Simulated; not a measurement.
# Ta3P3N: what a guessed cell relaxes into, part 2 of 3

Aim: relax a trial structure of Ta3P3N and see where it ends.

DFT PBE, scalar-relativistic, plane waves, PAW.

**4. A loose first relaxation**

input.yaml reads:

```yaml
crystal:
  lattice:
    - [5.0208122, 0.0, 0.0]
    - [0.0, 5.0208122, 0.0]
    - [0.0, 0.0, 5.0208122]
  atoms:
    - { symbol: Ta, position: [0.5, 0.0, 0.0] }
    - { symbol: Ta, position: [0.0, 0.5, 0.0] }
    - { symbol: Ta, position: [0.0, 0.0, 0.5] }
    - { symbol: P, position: [0.0, 0.5, 0.5] }
    - { symbol: P, position: [0.5, 0.0, 0.5] }
    - { symbol: P, position: [0.5, 0.5, 0.0] }
    - { symbol: "N", position: [0.0, 0.0, 0.0] }
basis:
  ecutwfc: 420
kpoints:
  mp_grid: { grid: [4, 4, 4] }
hamiltonian:
  xc: pbe
scf:
  occupations: { method: gaussian, width: 0.1 }
  lower_state_search: "off"
output:
  forces: true
  stress: true
  eigenvalues: true
relax:
  adjacent_minimum: "off"
  f_tol: 0.04
  max_steps: 70
  cell: { stress_tol: 0.4 }
```

The run is started by

```console
dft run input.yaml --threads 1 --pin off --max-ram 2048MiB --backend cpu --events-out ev --progress --plain --runs-dir out
```

What it wrote:

```text
Warning: RAYON_NUM_THREADS=1 ignored (pool sized by the plan → 1); use --threads N
Engine: dft, aarch64-unknown-linux-gnu
Pseudopotentials: kind: paw
Pseudopotential: Ta, paw, valence charge 13, recommended cutoff 420 eV (normal), Ta.paw
Pseudopotential: P, paw, valence charge 5, recommended cutoff 420 eV (normal), P.paw
Pseudopotential: N, paw, valence charge 5, recommended cutoff 420 eV (normal), N.paw
Functional definition: PBE
  parameter kappa = 0.804
  parameter beta = 0.06672455060314922
  exchange = pbe_x(kappa = kappa, mu = beta*pi^2/3)
  correlation = pbe_c(beta = beta)
Crystal: 7 atoms, lattice volume = 126.567 Å³
Basis set: ecut = 420 eV, 2517 PW (Γ), exchange–correlation on 72×72×72 points (8 copies of the dense FFT grid, shifted against one another)
Bands: 37, of which v1, the nominal top of the filled ones, is band 30 counted from 1 (29 counted from 0)
Symmetry: 48 space group operations
Space group: Pm-3m (ITA 221), of the structure as read, at distance tolerance 5.0e-5 Å
k-points: 10 of 64
Non-local potential: Ta, projectors of the file, l = 0: 3, l = 1: 2, l = 2: 2, l = 3: 1
Non-local potential: P, projectors of the file, l = 0: 2, l = 1: 2, l = 2: 2
Non-local potential: N, projectors of the file, l = 0: 2, l = 1: 2, l = 2: 1
PAW form: soft (Blöchl's): semilocal exchange-correlation on the pseudo side does not see the compensation charge
PAW one-centre angular grid: Ta, 590 points (default); XC on 64 Gauss nodes
PAW one-centre angular grid: P, 110 points (default); XC on 64 Gauss nodes
PAW one-centre angular grid: N, 110 points (default); XC on 64 Gauss nodes
Initial density: superposition of atomic densities (neutral atoms: chi_scale 0, normalization atom), corrected by the library's trained network
Initial wavefunctions: pseudopotential atomic-orbital guess
Functional: x = pbe(κ = 0.804, μ = 0.2195149727645171), c = pbe(β = 0.06672455060314922)
SCF iter   1: F=—  HF=-32449.106261 eV  |F-HF|=—  |Δ(HF+E_count)|=         —  Δρ=4.99e-3  dr2=4.28e-2  ethr=1.77e-3  ⟨swp⟩=6.2  Hψ=1600  notcnv=0
preconditioner: auto → Kerker (q_TF=auto, 2.402 Å⁻¹)  [metal: Δε(μ)=0.037 eV  Ē_g=6.623 eV  σ=0.100 eV  W_gap=0.20  n_scr=26 (ndim 8)  ℏωp=19.5 eV  f_vac=0.006  D(μ)=6.70/eV (n_scr^D=80)]
SCF iter   2: F=—  HF=-32449.099605 eV  |F-HF|=—  |Δ(HF+E_count)|=   6.66e-3  Δρ=2.87e-3  dr2=1.66e-2  ethr=7.26e-5  ⟨swp⟩=1.4  Hψ=456  notcnv=0  defer=4
SCF iter   3: F=—  HF=-32449.095014 eV  |F-HF|=—  |Δ(HF+E_count)|=   4.59e-3  Δρ=6.20e-4  dr2=7.53e-4  ethr=2.82e-5  ⟨swp⟩=2.6  Hψ=507  notcnv=0  defer=4
SCF iter   4: F=—  HF=-32449.094883 eV  |F-HF|=—  |Δ(HF+E_count)|=   1.31e-4  Δρ=2.59e-4  dr2=1.51e-4  ethr=1.28e-6  ⟨swp⟩=2.1  Hψ=489  notcnv=0  defer=4
SCF iter   5: F=—  HF=-32449.094900 eV  |F-HF|=—  |Δ(HF+E_count)|=   1.66e-5  Δρ=9.49e-5  dr2=1.80e-5  ethr=2.57e-7  ⟨swp⟩=2.0  Hψ=462  notcnv=0  defer=4
SCF iter   6: F=—  HF=-32449.095007 eV  |F-HF|=—  |Δ(HF+E_count)|=   1.07e-4  Δρ=3.13e-5  dr2=2.50e-6  ethr=3.06e-8  ⟨swp⟩=2.0  Hψ=507  notcnv=0  defer=4
SCF iter   7: F=—  HF=-32449.095011 eV  |F-HF|=—  |Δ(HF+E_count)|=   3.51e-6  Δρ=7.84e-6  dr2=1.06e-7  ethr=4.24e-9  ⟨swp⟩=2.3  Hψ=518  notcnv=0  defer=4
SCF iter   8: F=-32449.095011 eV  HF=-32449.095011 eV  |F-HF|=2.94e-9  |Δ(HF+E_count)|=   1.70e-7  Δρ=1.63e-6  dr2=2.21e-9  ethr=1.69e-10  ⟨swp⟩=9.4  Hψ=1662  notcnv=0
SCF 1 converged in 8 iterations: F = -32449.095011 eV  dr2 = 2.21e-9
relax step   1: F+E_penalty+E_count = -32449.09501100 eV  Δ(F+E_penalty+E_count) = +0.000e0 eV  max|allowed force component| = 1.039e-29 eV/Å  Δτ_max = 0.0000 Å  P = -15.287 GPa  Ω = 126.567 Å³  (8 SCF iters, dr2 threshold 1.00e-7 eV, accepted)
Crystal: 7 atoms, lattice volume = 108.945 Å³
Basis set: ecut = 420 eV, 2103 PW (Γ), exchange–correlation on 72×72×72 points (8 copies of the dense FFT grid, shifted against one another)
Initial density: handed on by an earlier stage of this run
Initial wavefunctions: those handed on with the density
iter 1 solved again at ethr=3.81e-4 eV; its pass at ethr=3.10e-3 eV (dr2=2.25e-1 eV) is discarded
SCF iter   1: F=—  HF=-32449.711113 eV  |F-HF|=—  |Δ(HF+E_count)|=         —  Δρ=1.10e-2  dr2=2.23e-1  ethr=3.81e-4  ⟨swp⟩=1.0  Hψ=2137  notcnv=0
preconditioner: auto → Kerker (q_TF=auto, 2.463 Å⁻¹)  [metal: Δε(μ)=0.078 eV  Ē_g=7.366 eV  σ=0.100 eV  W_gap=0.41  n_scr=26 (ndim 8)  ℏωp=21.0 eV  f_vac=0.000  D(μ)=6.20/eV (n_scr^D=56)]
SCF iter   2: F=—  HF=-32449.668564 eV  |F-HF|=—  |Δ(HF+E_count)|=   4.25e-2  Δρ=6.04e-3  dr2=6.58e-2  ethr=3.78e-4  ⟨swp⟩=1.3  Hψ=373  notcnv=0
SCF iter   3: F=—  HF=-32449.646861 eV  |F-HF|=—  |Δ(HF+E_count)|=   2.17e-2  Δρ=2.30e-3  dr2=1.43e-2  ethr=1.11e-4  ⟨swp⟩=2.0  Hψ=517  notcnv=0
SCF iter   4: F=—  HF=-32449.644371 eV  |F-HF|=—  |Δ(HF+E_count)|=   2.49e-3  Δρ=1.14e-3  dr2=1.82e-3  ethr=2.43e-5  ⟨swp⟩=2.0  Hψ=513  notcnv=0
SCF iter   5: F=—  HF=-32449.644746 eV  |F-HF|=—  |Δ(HF+E_count)|=   3.74e-4  Δρ=7.16e-4  dr2=6.12e-4  ethr=3.09e-6  ⟨swp⟩=2.0  Hψ=530  notcnv=0
SCF iter   6: F=—  HF=-32449.644871 eV  |F-HF|=—  |Δ(HF+E_count)|=   1.26e-4  Δρ=1.71e-4  dr2=8.77e-5  ethr=1.04e-6  ⟨swp⟩=2.0  Hψ=530  notcnv=0
SCF iter   7: F=—  HF=-32449.644913 eV  |F-HF|=—  |Δ(HF+E_count)|=   4.17e-5  Δρ=3.99e-5  dr2=2.62e-6  ethr=1.49e-7  ⟨swp⟩=2.0  Hψ=506  notcnv=0
SCF iter   8: F=-32449.644916 eV  HF=-32449.644916 eV  |F-HF|=7.33e-9  |Δ(HF+E_count)|=   3.36e-6  Δρ=7.90e-6  dr2=7.61e-8  ethr=1.19e-9  ⟨swp⟩=6.8  Hψ=1559  notcnv=0
SCF 2 converged in 8 iterations: F = -32449.644916 eV  dr2 = 7.61e-8
relax step   2: F+E_penalty+E_count = -32449.64491624 eV  Δ(F+E_penalty+E_count) = -5.499e-1 eV  max|allowed force component| = 3.174e-29 eV/Å  Δτ_max = 0.0000 Å  P = +8.714 GPa  Ω = 108.945 Å³  energy of the carried Pulay correction = +1.195e-2 eV  (8 SCF iters, dr2 threshold 7.00e-7 eV, accepted)
Crystal: 7 atoms, lattice volume = 114.744 Å³
Basis set: ecut = 420 eV, 2205 PW (Γ), exchange–correlation on 72×72×72 points (8 copies of the dense FFT grid, shifted against one another)
iter 1 solved again at ethr=6.74e-5 eV; its pass at ethr=3.10e-3 eV (dr2=3.97e-2 eV) is discarded
SCF iter   1: F=—  HF=-32449.774916 eV  |F-HF|=—  |Δ(HF+E_count)|=         —  Δρ=4.22e-3  dr2=3.76e-2  ethr=6.74e-5  ⟨swp⟩=1.0  Hψ=1868  notcnv=0
preconditioner: auto → Kerker (q_TF=auto, 2.442 Å⁻¹)  [metal: Δε(μ)=0.037 eV  Ē_g=7.126 eV  σ=0.100 eV  W_gap=0.20  n_scr=26 (ndim 8)  ℏωp=20.5 eV  f_vac=0.006  D(μ)=6.66/eV (n_scr^D=80)]
SCF iter   2: F=—  HF=-32449.768163 eV  |F-HF|=—  |Δ(HF+E_count)|=   6.75e-3  Δρ=2.22e-3  dr2=9.72e-3  ethr=6.38e-5  ⟨swp⟩=1.3  Hψ=374  notcnv=0
SCF iter   3: F=—  HF=-32449.765247 eV  |F-HF|=—  |Δ(HF+E_count)|=   2.92e-3  Δρ=9.52e-4  dr2=2.74e-3  ethr=1.65e-5  ⟨swp⟩=2.0  Hψ=509  notcnv=0
SCF iter   4: F=—  HF=-32449.764823 eV  |F-HF|=—  |Δ(HF+E_count)|=   4.24e-4  Δρ=4.56e-4  dr2=3.31e-4  ethr=4.65e-6  ⟨swp⟩=2.0  Hψ=525  notcnv=0
SCF iter   5: F=—  HF=-32449.764947 eV  |F-HF|=—  |Δ(HF+E_count)|=   1.24e-4  Δρ=3.30e-4  dr2=1.45e-4  ethr=5.61e-7  ⟨swp⟩=2.0  Hψ=532  notcnv=0
SCF iter   6: F=—  HF=-32449.764992 eV  |F-HF|=—  |Δ(HF+E_count)|=   4.50e-5  Δρ=7.70e-5  dr2=1.86e-5  ethr=2.46e-7  ⟨swp⟩=2.0  Hψ=531  notcnv=0
SCF iter   7: F=-32449.765004 eV  HF=-32449.765004 eV  |F-HF|=5.22e-7  |Δ(HF+E_count)|=   1.18e-5  Δρ=1.86e-5  dr2=6.38e-7  ethr=1.19e-9  ⟨swp⟩=5.1  Hψ=1621  notcnv=0
SCF 3 converged in 7 iterations: F = -32449.765004 eV  dr2 = 6.38e-7
relax step   3: F+E_penalty+E_count = -32449.76500449 eV  Δ(F+E_penalty+E_count) = -1.201e-1 eV  max|allowed force component| = 8.519e-30 eV/Å  Δτ_max = 0.0000 Å  P = -1.402 GPa  Ω = 114.744 Å³  energy of the carried Pulay correction = +7.821e-3 eV  (7 SCF iters, dr2 threshold 7.00e-7 eV, accepted)
Crystal: 7 atoms, lattice volume = 113.868 Å³
iter 1 solved again at ethr=1.11e-6 eV; its pass at ethr=3.10e-3 eV (dr2=6.57e-4 eV) is discarded
SCF iter   1: F=—  HF=-32449.769795 eV  |F-HF|=—  |Δ(HF+E_count)|=         —  Δρ=5.96e-4  dr2=7.15e-4  ethr=1.11e-6  ⟨swp⟩=2.2  Hψ=1739  notcnv=0
preconditioner: auto → Kerker (q_TF=auto, 2.445 Å⁻¹)  [metal: Δε(μ)=0.075 eV  Ē_g=7.165 eV  σ=0.100 eV  W_gap=0.37  n_scr=26 (ndim 8)  ℏωp=20.6 eV  f_vac=0.004  D(μ)=6.85/eV (n_scr^D=80)]
SCF iter   2: F=—  HF=-32449.769665 eV  |F-HF|=—  |Δ(HF+E_count)|=   1.31e-4  Δρ=3.15e-4  dr2=1.87e-4  ethr=1.11e-6  ⟨swp⟩=1.4  Hψ=375  notcnv=0
SCF iter   3: F=—  HF=-32449.769595 eV  |F-HF|=—  |Δ(HF+E_count)|=   6.93e-5  Δρ=1.42e-4  dr2=5.78e-5  ethr=3.18e-7  ⟨swp⟩=2.0  Hψ=517  notcnv=0
SCF iter   4: F=—  HF=-32449.769584 eV  |F-HF|=—  |Δ(HF+E_count)|=   1.10e-5  Δρ=6.31e-5  dr2=6.19e-6  ethr=9.80e-8  ⟨swp⟩=2.0  Hψ=520  notcnv=0
SCF iter   5: F=—  HF=-32449.769586 eV  |F-HF|=—  |Δ(HF+E_count)|=   1.46e-6  Δρ=4.11e-5  dr2=2.22e-6  ethr=1.05e-8  ⟨swp⟩=2.0  Hψ=530  notcnv=0
SCF iter   6: F=-32449.769587 eV  HF=-32449.769587 eV  |F-HF|=8.13e-9  |Δ(HF+E_count)|=   8.42e-7  Δρ=1.03e-5  dr2=3.33e-7  ethr=1.19e-9  ⟨swp⟩=3.6  Hψ=1444  notcnv=0
SCF 4 converged in 6 iterations: F = -32449.769587 eV  dr2 = 3.33e-7
relax step   4: F+E_penalty+E_count = -32449.76958663 eV  Δ(F+E_penalty+E_count) = -4.582e-3 eV  max|allowed force component| = 5.996e-30 eV/Å  Δτ_max = 0.0000 Å  P = -0.042 GPa  Ω = 113.868 Å³  energy of the carried Pulay correction = +8.431e-3 eV  (6 SCF iters, dr2 threshold 7.00e-7 eV, accepted)
Initial wavefunctions: pseudopotential atomic-orbital guess (no wavefunctions were taken with the density)
iter 1 solved again at ethr=4.81e-8 eV; its pass at ethr=3.10e-3 eV (dr2=2.84e-5 eV) is discarded
SCF iter   1: F=—  HF=-32449.764375 eV  |F-HF|=—  |Δ(HF+E_count)|=         —  Δρ=2.00e-4  dr2=6.53e-6  ethr=4.81e-8  ⟨swp⟩=4.4  Hψ=2805  notcnv=0
preconditioner: auto → Kerker (q_TF=auto, 2.445 Å⁻¹)  [metal: Δε(μ)=0.079 eV  Ē_g=7.167 eV  σ=0.100 eV  W_gap=0.39  n_scr=26 (ndim 8)  ℏωp=20.6 eV  f_vac=0.004  D(μ)=6.84/eV (n_scr^D=80)]
SCF iter   2: F=—  HF=-32449.764391 eV  |F-HF|=—  |Δ(HF+E_count)|=   1.65e-5  Δρ=1.03e-4  dr2=2.15e-6  ethr=1.11e-8  ⟨swp⟩=2.0  Hψ=526  notcnv=0
SCF iter   3: F=—  HF=-32449.764390 eV  |F-HF|=—  |Δ(HF+E_count)|=   7.79e-7  Δρ=4.15e-5  dr2=3.07e-7  ethr=3.64e-9  ⟨swp⟩=2.0  Hψ=497  notcnv=0
SCF iter   4: F=—  HF=-32449.764391 eV  |F-HF|=—  |Δ(HF+E_count)|=   8.87e-7  Δρ=3.43e-6  dr2=1.60e-8  ethr=5.20e-10  ⟨swp⟩=2.1  Hψ=536  notcnv=0
SCF iter   5: F=—  HF=-32449.764391 eV  |F-HF|=—  |Δ(HF+E_count)|=   1.29e-8  Δρ=1.71e-6  dr2=1.12e-8  ethr=7.59e-12  ⟨swp⟩=6.9  Hψ=1467  notcnv=0
SCF iter   6: F=-32449.764391 eV  HF=-32449.764391 eV  |F-HF|=1.46e-10  |Δ(HF+E_count)|=   5.44e-9  Δρ=5.10e-7  dr2=4.78e-10  ethr=7.59e-12  ⟨swp⟩=2.9  Hψ=1322  notcnv=0
SCF 5 converged in 6 iterations: F = -32449.764391 eV  dr2 = 4.78e-10
relax step   5: F+E_penalty+E_count = -32449.76439125 eV  Δ(F+E_penalty+E_count) = +5.195e-3 eV  max|allowed force component| = 3.362e-30 eV/Å  Δτ_max = 0.0000 Å  P = -0.117 GPa  Ω = 113.868 Å³  stress off target by 1.17e-1 GPa  SCF on the basis re-selected at this cell (its energy is not comparable with the rows above)  (6 SCF iters)
basis re-selected at this cell: Δ(F+E_penalty+E_count) = +5.195e-3 eV, ΔP = -0.076 GPa vs the last step (what re-selecting the basis moved, of the pressure what is left beyond the Pulay correction that the steps carried, after the strain that the cell walked since its last selection, with what the two solves' SCF thresholds leave and, on support functions, any second-order correction that the steps lacked; it is no measure of the basis error at this ecutwfc). This SCF's stress stands 1.17e-1 GPa from its target on what of the cell is left free (relax.cell.stress_tol is 4.00e-1 GPa) and its largest allowed force component is 3.36e-30 eV/Å (relax.f_tol is 4.00e-2 eV/Å): within both
SCF converged after 6 iterations
Free energy (F): -32449.764391 eV
Harris-Foulkes:  -32449.764391 eV  (|F-HF|=1.46e-10)
Internal energy: -32449.730181 eV  (E = F + TS)
E sigma→0 (E₀):  -32449.747286 eV
Entropy (-TS):   -0.034210 eV (-4.887 meV/atom)
Fermi energy:    13.473131 eV
--- Per-component energies (eV) ---
  E_band       = -432.567994
  E_kinetic    = 1439.173019
  E_local      = -2844.341702  (includes V_loc(G=0)·N_el)
  E_nonlocal   = 190.579128
  E_hartree    = 1017.315169
  E_xc         = -901.222635
  E_vxc        = -872.470389  (∫ρ·V_xc dr)
  E_paw        = -27024.646711  (= ΣΔE_a)
  E_vpaw       = -380.138443  (= ΣTr[D̂ρ^β])
  E_aug_tail   = 0.000558  (compensation charges beyond the density's cutoff)
  E_ewald      = -4326.587007
  E_smearing   = -0.034210  (= −TS)
  E_closure    = 0.000000  (closes the sum)
  Σ components = -32449.764391   (vs F -32449.764391, Δ=0.00e0)
--- Forces (eV/Å), atoms counted from 1 ---
  atom   1  Ta    -0.00000000    -0.00000000    -0.00000000
  atom   2  Ta    -0.00000000     0.00000000    -0.00000000
  atom   3  Ta     0.00000000    -0.00000000    -0.00000000
  atom   4  P     -0.00000000    -0.00000000    -0.00000000
  atom   5  P      0.00000000     0.00000000     0.00000000
  atom   6  P     -0.00000000    -0.00000000     0.00000000
  atom   7  N     -0.00000000     0.00000000     0.00000000
  max |Σ_I F_I| component: 5.92e-30 eV/Å
--- Stress (GPa, compression-positive) ---
       -0.117479      -0.000000      -0.000000
       -0.000000      -0.117479      -0.000000
       -0.000000      -0.000000      -0.117479
  P = ⅓ Tr σ = -0.1175 GPa (-1.175 kbar)
--- Band table (eV; the first three rows and the last of 10) ---
  k-point 0: bands = ["-55.0691", "-55.0558", "-55.0558", "-21.6998", "-21.6998", "-21.6998", "-21.5631", "-21.5631", "-21.5631", "-21.5123", "-21.5123", "-21.5123", "-1.5644", "1.0305", "2.6967", "2.6967", "8.9383", "8.9383", "8.9383", "10.6985", "10.6985", "10.6985", "11.3140", "11.3140", "11.3140", "12.3362", "12.3362", "12.3362", "13.3866", "13.3866", "13.3866", "13.7842", "13.7842", "14.1548", "14.2178", "14.2178", "14.2178"]
  k-point 1: bands = ["-55.0674", "-55.0575", "-55.0558", "-21.6861", "-21.6861", "-21.6767", "-21.5676", "-21.5676", "-21.5667", "-21.5425", "-21.5217", "-21.5217", "-1.3819", "1.3244", "2.5363", "3.0662", "8.3912", "8.9711", "8.9711", "9.8217", "9.8217", "9.8406", "10.1935", "10.8752", "11.8660", "11.8660", "12.5101", "12.5366", "12.5366", "13.0516", "13.1127", "13.1127", "13.8922", "15.2633", "15.4475", "15.4475", "15.4511"]
  k-point 2: bands = ["-55.0646", "-55.0603", "-55.0558", "-21.6690", "-21.6690", "-21.6288", "-21.5975", "-21.5764", "-21.5764", "-21.5702", "-21.5302", "-21.5302", "-1.1827", "1.9573", "2.0254", "3.5367", "8.1817", "8.5189", "8.7978", "9.1601", "9.1601", "9.2259", "9.2259", "11.1132", "11.9374", "11.9374", "11.9866", "12.0836", "12.0836", "12.6652", "13.9314", "14.3976", "14.3976", "15.5346", "15.5346", "15.7079", "15.8239"]
  k-point 9: bands = ["-55.0601", "-55.0601", "-55.0601", "-21.7931", "-21.6750", "-21.6750", "-21.6750", "-21.5441", "-21.5441", "-21.4902", "-21.4902", "-21.4902", "-0.5029", "3.6860", "3.6860", "3.6860", "6.2591", "6.2591", "6.2591", "7.2661", "8.8425", "8.8425", "8.8425", "9.0987", "9.0987", "9.0987", "12.7472", "12.7472", "15.6584", "15.6584", "15.6584", "15.8645", "15.8645", "15.8645", "16.1238", "17.0316", "17.7070"]
--- Relaxed structure (4 steps of the walk, 4 accepted, 1 SCFs on fresh bases) ---
  F+E_penalty+E_count = -32449.76439125 eV   max|allowed force component| = 3.362e-30 eV/Å   (the final SCF, on the basis selected at the relaxed cell)
  cell:  # Å, volume = 113.8682 Å³
    - [4.846937832425579, -3.514822148506705e-33, 1.4765462906968805e-33]
    - [-3.514822148506705e-33, 4.846937832425579, 0.0]
    - [1.2197556314452491e-33, 0.0, 4.846937832425579]
  atoms:
    - { symbol: Ta, position: [0.5, -1.4625368493624495e-47, -8.296261660126175e-48] }
    - { symbol: Ta, position: [-2.416179297923345e-47, 0.5, 4.1532435168794594e-49] }
    - { symbol: Ta, position: [-5.614944102961685e-47, 2.1012816418212015e-47, 0.5] }
    - { symbol: P, position: [1.509577508260072e-47, 0.5, 0.5] }
    - { symbol: P, position: [0.5, 1.3556262609587616e-47, 0.5] }
    - { symbol: P, position: [0.5, 0.5, 3.33561035819506e-48] }
    - { symbol: N, position: [-2.0732472480822655e-46, -9.604375632783753e-48, 9.137135737134815e-48] }
```

It took 18 s on 1 thread of Arm Neoverse V2, shared host; peak memory 0.38 GiB.

Step by step:

```csv
step,E - E(step 1) (eV/cell),largest force component (eV/Å),pressure (GPa),volume (Å³)
1,0.0000,0.0000,-15.29,126.57
2,-0.5499,0.0000,8.71,108.94
3,-0.6700,0.0000,-1.40,114.74
4,-0.6746,0.0000,-0.04,113.87
5,-0.6694,0.0000,-0.12,113.87
```

Step 1 is the start. Step 5 repeats the geometry before it on a plane-wave basis chosen anew for that cell, so its energy need not be comparable with the rows above.

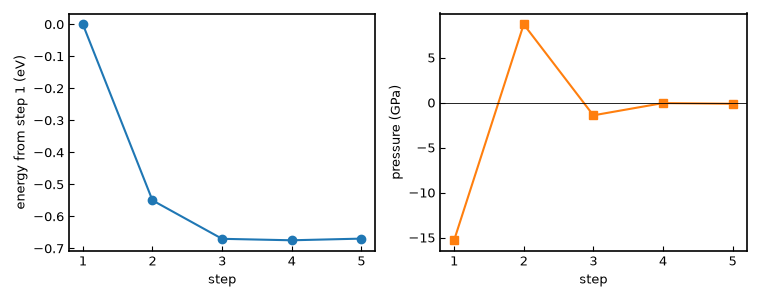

Energy and pressure along the relaxation.

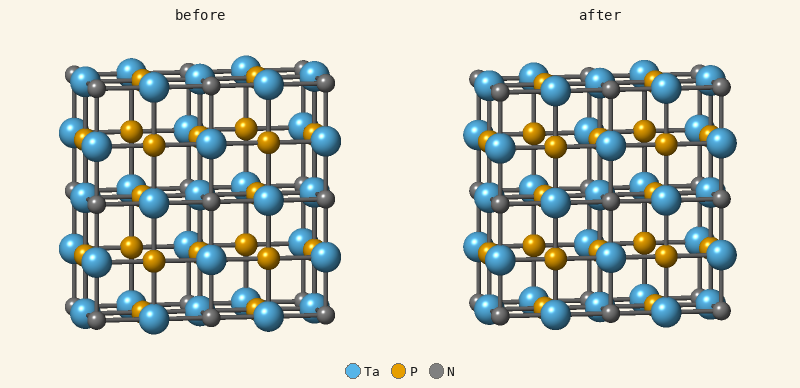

Before and after, at one scale.

|  | before | after | change |
| --- | --- | --- | --- |
| a (Å) | 5.021 | 4.847 | -3.5 % |
| b (Å) | 5.021 | 4.847 | -3.5 % |
| c (Å) | 5.021 | 4.847 | -3.5 % |
| volume (Å³/atom) | 18.08 | 16.27 | -10.0 % |
| shortest distance (Å) | 2.510 | 2.423 | -3.5 % |
| space group (0.01 Å) | Pm-3m | Pm-3m | same |

The run keeps the 48 symmetry operations of the start, so it could not have lowered the symmetry.

**5. Spin check on a coarse mesh**

input.yaml reads:

```yaml
crystal:
  lattice:
    - [4.8469378324, 0.0, 0.0]
    - [0.0, 4.8469378324, 0.0]
    - [0.0, 0.0, 4.8469378324]
  atoms:
    - { symbol: Ta, position: [0.5, 0.0, 0.0], spin: 1.0 }
    - { symbol: Ta, position: [0.0, 0.5, 0.0], spin: 1.0 }
    - { symbol: Ta, position: [0.0, 0.0, 0.5], spin: 1.0 }
    - { symbol: P, position: [0.0, 0.5, 0.5] }
    - { symbol: P, position: [0.5, 0.0, 0.5] }
    - { symbol: P, position: [0.5, 0.5, 0.0] }
    - { symbol: "N", position: [0.0, 0.0, 0.0] }
basis:
  ecutwfc: 420
kpoints:
  mp_grid: { grid: [4, 4, 4] }
hamiltonian:
  xc: pbe
scf:
  occupations: { method: gaussian, width: 0.1 }
  lower_state_search: "off"
output:
  forces: true
  stress: true
  eigenvalues: true
  populations: true
magnetization:
  spin_polarized: true
```

The run is started by

```console
dft run input.yaml --threads 1 --pin off --max-ram 2048MiB --backend cpu --events-out ev --progress --plain --runs-dir out
```

What it wrote (excerpt; [...] marks lines left out):

```text
[...]
SCF converged after 18 iterations
Magnetization: 0.0002 μB (29.5001 up, 29.4999 down)
Absolute magnetization: 0.0002 μB (∫|ρ↑−ρ↓|, with the PAW one-centre terms)
Spin contamination: 0.0000 ħ² per cell (⟨S²⟩ above its minimum at these occupations)
[...]
        0.000000       0.000000      -0.117474
  P = ⅓ Tr σ = -0.1175 GPa (-1.175 kbar)
--- Band table (eV; the first three rows and the last of 20) ---
[...]
--- Löwdin populations: 7 sites ---
  site symbol       q [e]    m [muB]
     0     Ta     12.4535    -0.0000
     1     Ta     12.4535    -0.0000
     2     Ta     12.4535    -0.0000
     3      P      5.1622     0.0001
     4      P      5.1622     0.0001
     5      P      5.1622     0.0001
     6      N      5.7707     0.0000
  spilling = 0.006476 (of n_electrons = 59.000000)
```

Run time: 13 s. Hardware: 1 thread of Arm Neoverse V2, shared host; peak memory 0.39 GiB.

Site by site:

| atom | Löwdin electrons |
| --- | --- |
| Ta1 | 12.45 |
| Ta2 | 12.45 |
| Ta3 | 12.45 |
| P4 | 5.16 |
| P5 | 5.16 |
| P6 | 5.16 |
| N7 | 5.77 |

The Löwdin counts miss 0.38 of the 59 electrons, which the atomic orbitals do not span, so they are no charges.

The same cell is solved with trial moments on Ta. The largest site moment that stays is 0.00 μB and the cell's total 0.00 μB. The workflow keeps spin only above 0.25 μB on a site, so the next run goes without spin.

(Continued in part 3 of 3.)
